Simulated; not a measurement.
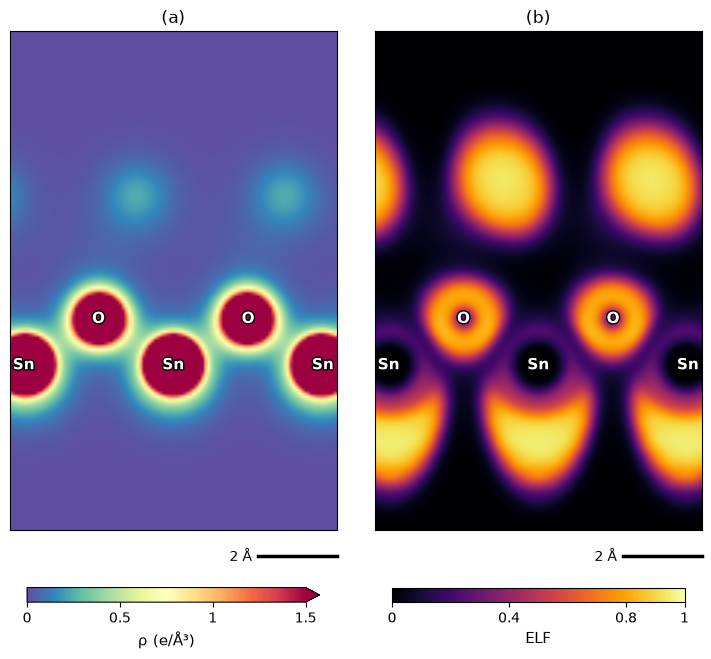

Figure. Sn2BO2 (slab). (a) valence electron density; (b) electron localisation function on the (010) plane of the calculation cell, a cut from vacuum to vacuum.

A point of a scan over the structure, not its minimum; not relaxed (largest force 0.3 eV/Å); PAW files of the earlier set (soft_1); spin-polarised.

All numbers below come from an electronic-structure code, DFT PBE+D3(BJ), scalar-relativistic, plane waves, PAW.

In a PAW calculation such maps are meaningful between the atoms, not at the nuclei.

```xyz
5
Lattice="3.8202 0.0003 0.0000 -0.0003 3.8202 0.0000 0.0000 0.0000 17.8630" Properties=species:S:1:pos:R:3 pbc="T T T"
Sn    3.8196    3.8203    4.0001
O     3.8198    1.9102    5.1815
O     1.9096    3.8201    5.1815
Sn    1.9097    1.9100    6.3630
B     2.8647    2.8651    8.3281
```

> Interpret the plot.

Atoms in the plane: Sn and O.
Sn–O (2.25 Å): ρ is about 0.44 e/Å³ halfway; the ELF peaks at about 0.85 in the valence shell of O, 0.6 Å from its nucleus, and is about 0.20 at the midpoint (no shared electron pair shows on this line).
The density dies away to nearly zero in the vacuum.

Time and hardware: the PBE+D3(BJ) relaxation behind this (5 atoms in its input) took 53 s on one thread of AMD EPYC 7R43 (Zen 3), with a peak memory of 0.59 GiB. The command was `dft run input.yaml --threads 1 --pin off --max-ram 3072MiB --backend cpu --events-out ev --progress --plain --runs-dir out`. The host was shared with other jobs. The program was a development build.
